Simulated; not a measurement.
# Single-point calculation, with input and output: BSiH$_{3}$F$_{2}$

The run: single-point calculation of BSiH$_{3}$F$_{2}$. Method and program: RKS PBE-D4/def2-TZVPP.

The geometry comes from this level: PBE0-D4/def2-TZVP.

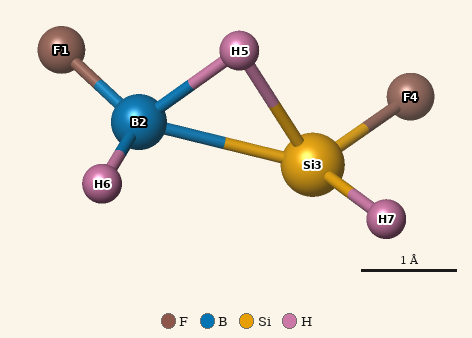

**Figure 1.** The structure (ball-and-stick view, seen at an oblique angle; atoms are numbered from 1 in the order of the input).

Input file:
```yaml
crystal:
  periodic: [false, false, false]
  atoms:
    - {symbol: F, position_ang: [-1.257870, 1.165061, -1.750076]}
    - {symbol: B, position_ang: [-0.756057, 1.134812, -0.510501]}
    - {symbol: Si, position_ang: [-0.238228, -0.383745, 0.528485]}
    - {symbol: F, position_ang: [0.062917, -1.864270, 0.024697]}
    - {symbol: H, position_ang: [0.596918, 0.690540, -0.483315]}
    - {symbol: H, position_ang: [-0.708136, 2.107834, 0.192991]}
    - {symbol: H, position_ang: [0.594785, -0.139118, 1.729293]}
basis:
  gaussian: {orbitals: def2-TZVPP}
hamiltonian: {xc: pbe, dispersion: d4}
```

Launch command:
```bash
dft run in.yaml --threads 2 --pin off --events-out ev --progress --plain --max-ram 4352MiB
```

Output:
```
Functional definition: PBE
  name "PBE"
  cite "Perdew, Burke & Ernzerhof, Phys. Rev. Lett. 77, 3865 (1996) doi:10.1103/PhysRevLett.77.3865"
  parent pbe
  parameter kappa = 0.804
  parameter beta = 0.06672455060314922
  exchange = pbe_x(kappa = kappa, mu = beta*pi^2/3)
  correlation = pbe_c(beta = beta)
946 factors; their error is unknown
mean field evaluation 1: about -14025.4144 eV, gradient 5.0e1 eV
mean field evaluation 2: about -14012.2821 eV, gradient 9.5e1 eV
mean field evaluation 4: about -14030.6064 eV, gradient 6.7e0 eV
mean field evaluation 8: about -14030.6790 eV, gradient 1.4e-1 eV
mean field evaluation 16: about -14030.6574 eV, gradient 1.8e-4 eV
mean field -14030.65741479 eV, -515.6171496724 hartree, gradient 4.8e-5 eV, S^2 0.000000; 0 other end points of the search recorded, 0 dependent functions left out
reference -14030.65745472 eV, -515.6171511397 hartree; 20, 20 occupied and 157, 157 virtual orbitals, 946 factors
Total energy: -14030.76386950 eV, -515.6210618109 hartree
```

Key numbers:

- outcome: converged
- total energy: −14030.7639 eV
- mean-field energy: −14030.6575 eV
- dispersion energy: −0.1064 eV
- SCF solution under orbital rotations: stable
- hardware: 2 threads of Arm Neoverse V2, 23 GiB of memory available, shared host
- wall time: 1.4 s (CPU time 2.6 s)
- peak memory: 0.17 GiB
